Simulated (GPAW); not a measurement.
# The Ti K absorption edge of BaTiO₃: what the core hole does

BaTiO₃ in the tetragonal space group P4mm, a = 4.000 Å and c = 4.018 Å. The nearest neighbours of the Ti atom in question are six O at 1.89 to 2.13 Å. The Ti K edge was computed with PBE in GPAW, from dipole transitions into the empty bands. Each line is drawn as a Gaussian of 0.94 eV full width that widens to 3.5 eV at 25 eV.

Both curves are for the same site and scaled to the same mean over the first 20 eV, so a change of the whole doesn't show. Each counts energy from its own lowest empty level, which the hole pulls down as well. On this axis features above it can thus move up, and out of the first few eV.

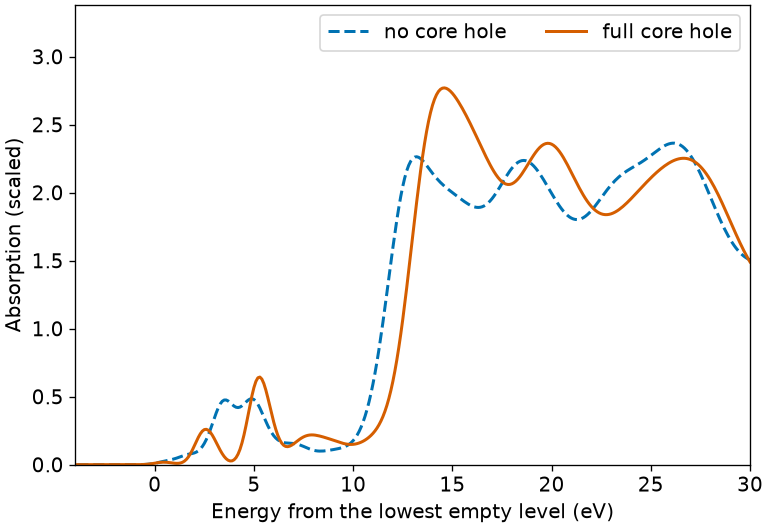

With the hole, the first 6 eV of the scaled curve hold 24 % less weight than without it. Point by point the curves differ by up to 37 % of the greatest height. A strong maximum moves from 13.2 to 14.6 eV. Quadrupole transitions into the 3d states, which add to the pre-edge, are left out. The cell is small for a core hole: its images are 5.7 Å away.

Wall times of the underlying runs (GPAW, PBE, BaTiO3, cutoff 500 eV), all on 4 MPI ranks of Arm Neoverse V2, shared host:

| run | atoms | k-mesh | spectrum's k-mesh | empty bands | core hole | wall time |
| --- | --- | --- | --- | --- | --- | --- |
| SCF | 5 | 6×6×6 | – | – | – | 11 s |
| core-level spectrum | 5 | 6×6×6 | 6×6×6 | 47 | – | 26 s |
| core-level spectrum | 10 | 5×5×5 | 6×6×6 | 90 | FCH | 2.6 min |
